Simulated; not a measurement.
# F_O in LaOF (P4/nmm), charge 0, part 2 of 2

One charge state (0) of a antisite in LaOF (P4/nmm), run in a cell of 72 host atoms with 1 O taken out and 1 F put in.

Plane-wave PAW DFT, PBEsol and r2SCAN; relaxation and single points of a defect supercell.

So far: The structure; Relaxing the atoms, PBEsol.

## (3) Levels and charges at this geometry

Level of this step: plane-wave PAW DFT, PBEsol; single point of a neutral defect supercell on the structure relaxed with PBEsol.

Defect states can disperse in a cell of this size, so the energy is taken again at a 2×2×2 shifted mesh, on the relaxed structure. This run also reports how far each state near the gap is spread, and the spin density at the nuclei.

The sampling is now a 2×2×2 shifted mesh.

File q0_M1.point/input.yaml:

```yaml
crystal:
  checkpoint: "../q0_M1.relax.run"
  host: checkpoint
basis:
  ecutwfc: 420
  xc_grid: 2
hamiltonian:
  xc: pbesol
kpoints:
  mp_grid: { grid: [2, 2, 2], shift: [0.5, 0.5, 0.5] }
magnetization:
  spin_polarized: true
  initial_magnetization: 1
  spin_locking: { lock_magnetization: hard }
scf:
  occupations: { method: fermi_dirac, width: 0.01 }
  max_iter: 100
output:
  forces: true
  eigenvalues: true
  charged_corrections:
    epsilon: [3.78, 3.78, 3.33]
    static_epsilon: [17.99, 17.99, 12.96]
    defect_position: [0.666667, 0.666667, 0.25]
  eigenstates: { localisation: true }
  populations: true
  efg: {}
  band_densities: [{ bands: [v1, v1] }, { bands: [c1, c1] }]
  write_density: true
  write_potential: true
  volumetric_format: npy
checkpoint:
  read: "../q0_M1.relax.run"
  write: "../q0_M1.point.run"
  compress: false
  write_wavefunctions: false
  write_every: 100000
```

Launch:

```console
dft run input.yaml --threads 4 --pin off --max-ram 7536MiB --backend cpu --events-out ev --progress --plain --runs-dir out
```

Numbers of over 12 decimals in the logs are rounded to 6 here.

The log of the run:

```text
[...]
crystal.checkpoint: the structure is that of <dir>, a `relax` run, at its step 12: its result, under pbesol at a charge of 0 e; 72 atoms read, 0 with a starting moment; crystal.structure_sha256 for this input is
La: projections on atomic orbitals take those of the free atom [Kr 4d10] 4f0 5s2 5p6 5d1 6s2, of charge +0.00 (hamiltonian.pseudopotentials.projection_atoms); the dataset's partial waves leave at most 1.9e-5 of an orbital's norm unspanned inside its sphere
La: output.efg is read without spin–orbit coupling, which moves field gradients at and beside such atoms by some per cent and up to a factor of two; PAW files take it under magnetization.noncollinear and magnetization.spin_orbit
[...]
Crystal: 72 atoms, lattice volume = 1131.773 Å³
Basis set: ecut = 420 eV, 22109 PW (Γ), exchange–correlation on 128×160×160 points (8 copies of the dense FFT grid, shifted against one another)
Bands: 361, of which v1, the nominal top of the filled ones, is band 289 counted from 1 (288 counted from 0)
Symmetry: 1 space group operations
[...]
k-points: 4 of 8 (time reversal used)
[...]
Stability of the state it starts from, as read at its close in the collinear treatment: not read negative (Ritz values of 1 − χ₀K, real part plus size of imaginary part, from 1.2 to 1.6, by its mixing steps under no symmetry); [...]
Starting moments: Σ|m| = 1 μB on 72 of 72 sites; this step starts from the density that it was given
[...]
iter 1 solved again at ethr=2.31e-7 eV; its pass at ethr=3.10e-3 eV (dr2=1.33e-3 eV) is discarded
[...]
SCF iter   7: F=-180930.893972 eV  HF=-180930.893972 eV  |F-HF|=8.03e-9  |Δ(HF+E_count)|=   4.09e-8  Δρ=5.16e-7 (↑4.53e-7 ↓5.16e-7)  dr2=1.40e-8  dr2_m=2.51e-10  M=1.000 μB ∫|m|=1.022 μB  ethr=1.73e-11  ⟨swp⟩=9.5  Hψ=16714  notcnv=0
SCF 1 converged in 7 iterations: F = -180930.893972 eV  dr2 = 1.40e-8
[...]
SCF converged after 7 iterations
[...]
Magnetization: 1.0000 μB (289.0000 up, 288.0000 down)
Absolute magnetization: 1.0237 μB (∫|ρ↑−ρ↓|, with the PAW one-centre terms)
[...]
Per-site moments (μB) at R_I (Å): [(0.036630, 0.980986), (0.035269, 0.982474), (0.00121433, 0.972875), [... 69 left out ...]
Free energy (F): -180930.893972 eV
[...]
Internal energy: -180930.893972 eV  (E = F + TS)
E sigma→0 (E₀):  -180930.893972 eV
Fermi energy:    12.660833 (↑ 12.669712, ↓ 10.562290) eV
[...]
--- Forces (eV/Å), atoms counted from 1 ---
  atom   1  La    -0.01154921    -0.00181713    -0.01160045
  atom   2  La     0.00802044    -0.01018251    -0.01091572
  [... 9 atoms left out ...]
  atom  12  O     -0.00541718     0.00079920     0.00515733
  [... 25 atoms left out ...]
  atom  38  La    -0.01597671    -0.00205657    -0.01670340
  atom  39  La     0.00720548     0.01194834    -0.01199095
  [... 1 atom left out ...]
  atom  41  La     0.00100468    -0.00886604    -0.01736326
  atom  42  La    -0.00350943     0.02214476    -0.00956885
  [... 2 atoms left out ...]
  atom  45  F      0.00340984    -0.00608637     0.00503478
  atom  46  O      0.00490512    -0.00919981     0.01193273
  atom  47  O      0.01404720     0.00025084     0.01586982
  atom  48  O     -0.00730781    -0.00772794     0.01634459
  [... 5 atoms left out ...]
  atom  54  F      0.00026332    -0.00395775    -0.00276910
  [... 18 atoms left out ...]
  max |Σ_I F_I| component: 1.39e-4 eV/Å
--- PAW observables at the nuclei: V_zz in 10²¹ V/m², potentials from the cell's mean, atoms counted from 1 ---
  [... 22 lines on atoms farther from the defect left out ...]
  atom  12  O  V_zz =    -1.020653   η = 0.4209   by run symmetry: allowed
            electrostatic potential = -626.861061 V   contact ρ = 2144.242717 e/Å³   contact ρ_s (e/Å³): all electrons +0.006726, valence +0.027309
  [... 50 lines on atoms farther from the defect left out ...]
  atom  38  La V_zz =    +6.432541   η = 0.3918   by run symmetry: allowed
[...]
atom  39  La V_zz =    +6.387876   η = 0.3684   by run symmetry: allowed
[...]
atom  41  La V_zz =    +6.553227   η = 0.4758   by run symmetry: allowed
[...]
atom  42  La V_zz =    +4.470349   η = 0.2982   by run symmetry: allowed
[...]
atom  45  F  V_zz =    -0.541314   η = 0.3196   by run symmetry: allowed
[...]
atom  46  O  V_zz =    -0.266041   η = 0.6741   by run symmetry: allowed
[...]
atom  47  O  V_zz =    -0.987621   η = 0.4166   by run symmetry: allowed
[...]
atom  48  O  V_zz =    +0.226069   η = 0.7924   by run symmetry: allowed
[...]
atom  54  F  V_zz =    +0.358716   η = 0.3964   by run symmetry: allowed
[...]
--- Band table (eV; the first three rows and the last of 8) ---
[...]
[... further k-points left out ...]
--- Löwdin populations: 72 sites ---
  site symbol       q [e]    m [muB]
     0     La     10.0670     0.1309
     1     La     10.0580     0.1233
  [... 9 atoms left out ...]
    11      O      6.4951     0.0085
  [... 25 atoms left out ...]
    37     La     10.0406     0.1533
    38     La     10.0411     0.1468
  [... 1 atom left out ...]
    40     La     10.0588     0.1451
    41     La     10.0105     0.0096
  [... 2 atoms left out ...]
    44      F      7.3277     0.0049
    45      O      6.5246     0.0006
    46      O      6.4940     0.0084
    47      O      6.5252     0.0005
  [... 5 atoms left out ...]
    53      F      7.4372     0.0002
  [... 18 atoms left out ...]
  spilling = 0.002129 (of n_electrons = 577.000000)
--- Band densities, each state counted as filled ---
  window                                       electrons  max residual (eV)  cut levels
  bands: [v1, v1]                    1.000000 + 1.000000             3.0e-4           0
  bands: [c1, c1]                    1.000000 + 1.000000             3.1e-4           0
```

Elapsed: 4.8 min, on 4 threads of Intel Xeon Platinum 8259CL at 2.50GHz (Skylake/Cascade Lake), shared host; peak memory 5.6 GiB.

The column dr2 measures how far the density is from self-consistency, as an energy; F and HF (Harris–Foulkes) agree once it is small.

Under PBEsol at a 2×2×2 shifted mesh the largest force component on this structure is 0.03 eV/Å.

From eigenstates.tsv, first k-point; energies on the run's zero. The participation number counts the atoms that a state is spread over, of 72; bands count from 0.

```
spin  band  energy (eV)  occupation  participation  largest share on  share
down   282        7.994        1.00           12.1               O66   0.12
down   283        8.023        1.00           24.0               O25   0.07
down   284        8.053        1.00           13.5               O10   0.14
down   285        8.092        1.00           16.9               O10   0.12
down   286        8.171        1.00           18.8               O26   0.07
down   287        8.184        1.00           19.7               O65   0.08
down   288       12.909        0.00           43.1              La38   0.05
down   289       12.918        0.00           49.2              La38   0.04
down   290       13.001        0.00           50.1              La42   0.04
down   291       13.016        0.00           52.5              La57   0.04
down   292       13.036        0.00           47.8              La42   0.06
  up   283        8.021        1.00           23.2               O25   0.07
  up   284        8.048        1.00           13.2               O10   0.14
  up   285        8.085        1.00           16.4               O10   0.13
  up   286        8.170        1.00           18.6               O26   0.07
  up   287        8.182        1.00           19.1               O65   0.08
  up   288       12.438        1.00           17.8              La38   0.08
  up   289       12.906        0.00           46.4              La38   0.05
  up   290       12.959        0.00           47.9              La42   0.05
  up   291       12.999        0.00           47.7              La42   0.05
  up   292       13.027        0.00           50.0              La42   0.05
  up   293       13.070        0.00           42.1              La39   0.06
```

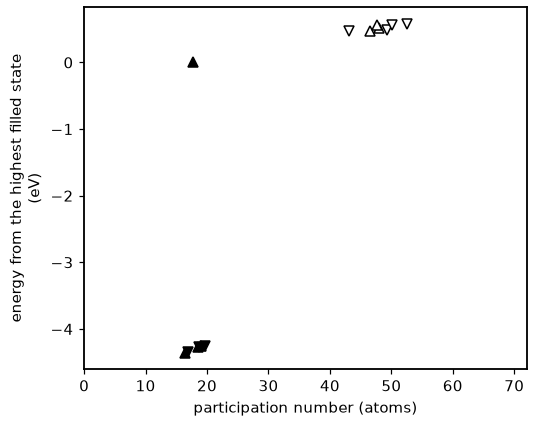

States next to the filling edge at the first k-point: energy against spread. Filled marks are occupied, open marks empty; triangles up and down are the spins.

Under PBEsol at the first k-point of a 2×2×2 shifted mesh, the highest filled state is spin up, spread over 18 of 72 atoms, and the lowest empty one, 0.47 eV above it, is spin up, spread over 46 of 72 atoms.

Löwdin populations of the atoms near the centre, and their excess over far atoms of the same element, which can also hold differences between inequivalent host sites (the log counts sites from 0):

```
atom  distance from the centre (Å)  electrons  excess
 F45                          0.07      7.328  -0.089
La41                          2.45     10.059   0.019
La38                          2.46     10.041   0.001
La39                          2.46     10.041   0.001
La42                          2.49     10.011  -0.029
 O46                          2.78      6.525   0.025
 O48                          2.80      6.525   0.026
 F54                          2.82      7.437   0.021
```

The largest moments in the atoms' spheres: La38 0.05, La41 0.04, La39 0.04, La1 0.04, La2 0.04, La59 0.03 μB.

Contact couplings A = (2/3) μ0 ge μB gN μN ρs / (2S h), for each element's most abundant magnetic isotope:

```
atom  isotope  distance from the centre (Å)  contact spin density (e/Å³)  A (MHz)
 F72      19F                          2.89                       0.0592     36.9
 F35      19F                          5.06                       0.0405     25.3
 F33      19F                          4.14                       0.0378     23.5
 F68      19F                          4.14                       0.0357     22.3
 F45      19F                          0.07                       0.0310     19.4
La40    139La                          4.66                        0.161     15.2
 La6    139La                          4.71                        0.158     14.9
 La4    139La                          6.18                        0.133     12.6
La41    139La                          2.45                       -0.101     -9.5
La42    139La                          2.49                       0.0958      9.0
```

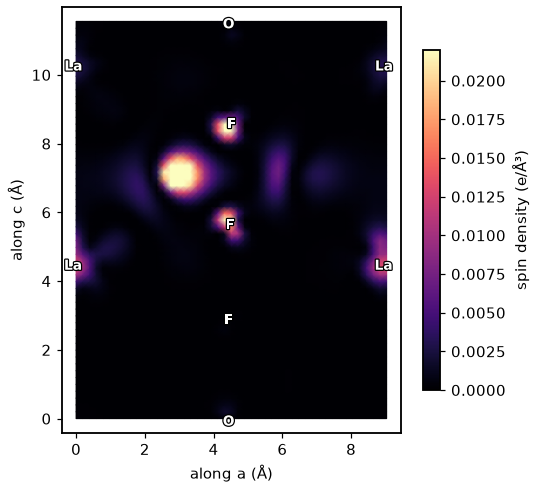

Spin density in the ac plane at fractional y = 0.667, through the centre, with atoms of La and F and O within 0.45 Å of it.

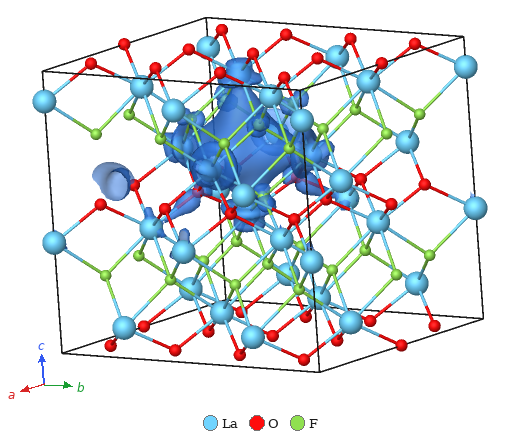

Surface of spin density = 0.0057 e/Å³, which holds about 70 % of the integral of its size.

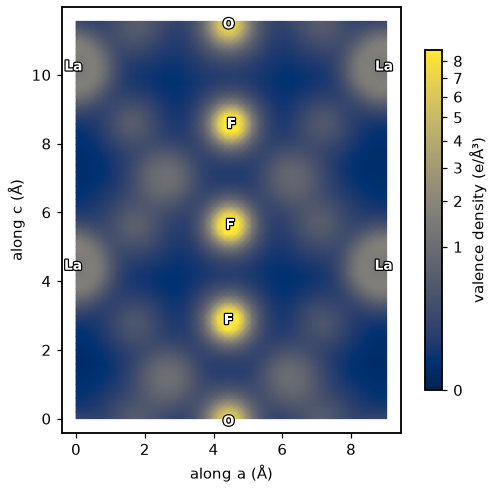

Valence density in the ac plane at fractional y = 0.667, through the centre, with atoms of La and F and O within 0.45 Å of it. It is the smooth field of the valence electrons, not physical close to the nuclei. The colour scale is stretched toward low values.

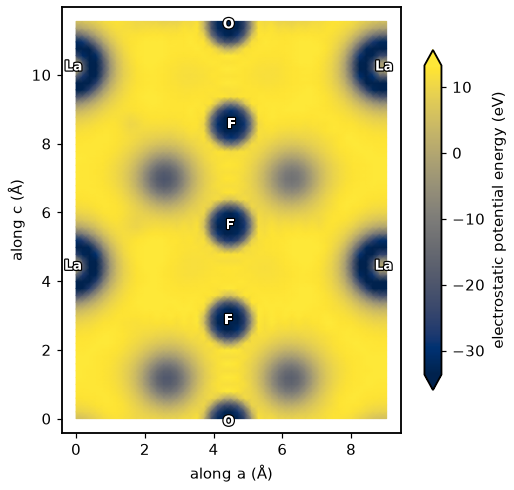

Electrostatic potential energy in the ac plane at fractional y = 0.667, through the centre, with atoms of La and F and O within 0.45 Å of it. With pseudopotentials it is smooth inside the atoms' cores, unlike the true potential.

## (4) Single point, r2SCAN

r2SCAN on the same structure is run to see how far the result rests on the functional, though not on the errors that semilocal functionals share; the sampling changes too, to one point at (¼, ¼, ¼), so differences hold both changes.

The sampling is now one point at (¼, ¼, ¼).

File q0_M1.r2scan/input.yaml:

```yaml
crystal:
  checkpoint: "../q0_M1.relax.run"
  host: checkpoint
basis:
  ecutwfc: 500
  xc_grid: 2
hamiltonian:
  xc: r2scan
kpoints:
  mp_grid: { grid: [1, 1, 1], shift: [0.25, 0.25, 0.25] }
magnetization:
  spin_polarized: true
  initial_magnetization: 1
  spin_locking: { lock_magnetization: hard }
scf:
  occupations: { method: fermi_dirac, width: 0.01 }
  max_iter: 100
output:
  forces: true
  eigenvalues: true
  charged_corrections:
    epsilon: [3.78, 3.78, 3.33]
    static_epsilon: [17.99, 17.99, 12.96]
    defect_position: [0.666667, 0.666667, 0.25]
checkpoint:
  write: "../q0_M1.r2scan.run"
  compress: false
  write_wavefunctions: false
  write_every: 100000
```

The log of the run:

```text
[...]
Warning: where an SCF of this run starts from atoms to list the orders of its open shells, La (sites 0, 1, 2, 3, 4, 5, 18, 19, 20, 21, 22, 23, 36, 37, 38, 39, 40, 41, 54, 55, 56, 57, 58, 59, from 0) starts with 0.13 μB on its 4f shell, in the place of the [...]
Warning: This run holds its total moment fixed (magnetization.spin_locking.lock_magnetization: hard) and mixes its density by anderson or broyden (scf.mixing.algorithm, typed or taken by auto). [...]
[...]
Crystal: 72 atoms, lattice volume = 1131.773 Å³
Basis set: ecut = 500 eV, 28693 PW (Γ), exchange–correlation on 144×180×180 points (8 copies of the dense FFT grid, shifted against one another)
Bands: 361, of which v1, the nominal top of the filled ones, is band 289 counted from 1 (288 counted from 0)
Symmetry: 1 space group operations
[...]
k-points: 1
[...]
E sigma→0 (E₀):  -183839.086031 eV
Fermi energy:    12.929287 (↑ 12.935442, ↓ 10.650175) eV
[...]
--- Forces (eV/Å), atoms counted from 1 ---
  atom   1  La     0.04492269     0.06698059     0.16718897
  atom   2  La    -0.05218307     0.05117350     0.16342134
  [... 9 atoms left out ...]
  atom  12  O      0.05385300     0.01319753    -0.06554470
  [... 25 atoms left out ...]
  atom  38  La     0.12421922    -0.06504647     0.11559448
  atom  39  La    -0.13060308    -0.04845373     0.11663143
  [... 1 atom left out ...]
  atom  41  La    -0.00115908     0.05701417    -0.03175333
  atom  42  La    -0.00497564    -0.04940791    -0.09735509
  [... 2 atoms left out ...]
  atom  45  F      0.00671797     0.04548649    -0.03707376
  atom  46  O     -0.02166440    -0.01643533    -0.00269427
  atom  47  O     -0.05009562     0.01918229    -0.06051116
  atom  48  O      0.02140786    -0.01813466    -0.00246293
  [... 5 atoms left out ...]
  atom  54  F      0.00016138    -0.00116296     0.01079792
  [... 18 atoms left out ...]
  max |Σ_I F_I| component: 1.48e-2 eV/Å
--- Band table (eV) ---
[...]
[key lines of the parts left out:]
SCF converged after 17 iterations
Magnetization: 1.0000 μB (289.0000 up, 288.0000 down)
Free energy (F): -183839.086031 eV
```

Elapsed: 3.4 min, on 4 threads; peak memory 5.9 GiB.

Under r2SCAN at one point at (¼, ¼, ¼) the largest force component on this structure is 0.22 eV/Å, so it isn't at rest in these settings. Filled and empty levels lie 0.64 eV apart, against 0.46 eV under PBEsol at the same k-points.

The largest moments in the atoms' spheres: La38 0.04, La39 0.04, La41 0.04, La1 0.03, La2 0.03, La59 0.03 μB.

## (5) Results

```yaml
charge: 0
total_moment: 1.00 μB, locked in the input
energy_gained_in_the_first_finished_relaxation_of_this_state_as_set_up: 1.25 eV, from the randomly displaced start
largest_displacement_from_the_ideal_sites_pbesol: 0.12 Å
neighbours_of_f45_pbesol: La 2.42, La 2.46, La 2.49, La 2.49, O 2.75, O 2.77, F 2.77 Å
move_of_f45_off_its_site: 0.07 Å
highest_filled_state_at_the_first_k_point: spin up, spread over 18 of 72 atoms
lowest_empty_state_at_the_first_k_point: 0.47 eV above it, spin up, spread over 46 of 72 atoms
largest_contact_hyperfine_coupling: 37 MHz (19F, F72)
```

What this shows: At charge 0 the cell relaxes by 1.25 eV from its start (a figure that depends in part on that start) in its first finished relaxation; after the last one (PBEsol) atoms stand up to 0.12 Å from the ideal sites; at the first k-point the highest filled state is spread over 18 of 72 atoms and the lowest empty one lies 0.47 eV above it. place-levels (PBEsol) holds charge 0 at 1 μB, and puts (+1/0) at 4.41 eV above the valence top, with a gap of 4.61 eV. The energy fell by 1.246 eV from the randomly displaced start; against the sites as typed, La42 ends farthest off, by 0.12 Å, once the mean shift is taken out. Keep in mind: PBEsol makes the gap too small and tends to spread out bound carriers; spin–orbit coupling, which can matter with heavy atoms, is left out.

[Logs are printed without paths, hosts, clocks, repeated set-up lines and the standing remarks that a program may print on its own settings, such as how far it seeks lower states.]

[Hosts, paths, dates, database ids (printed as entryN), source tags and the programs' standing remarks are cut or masked in the printed files.]

[A defect's name tells the site on which it was built; relaxed atoms can leave that site.]

[For some hosts the program warned that the k-mesh of the response run may be too coarse for force constants and the static dielectric constant; such warnings are not shown here.]
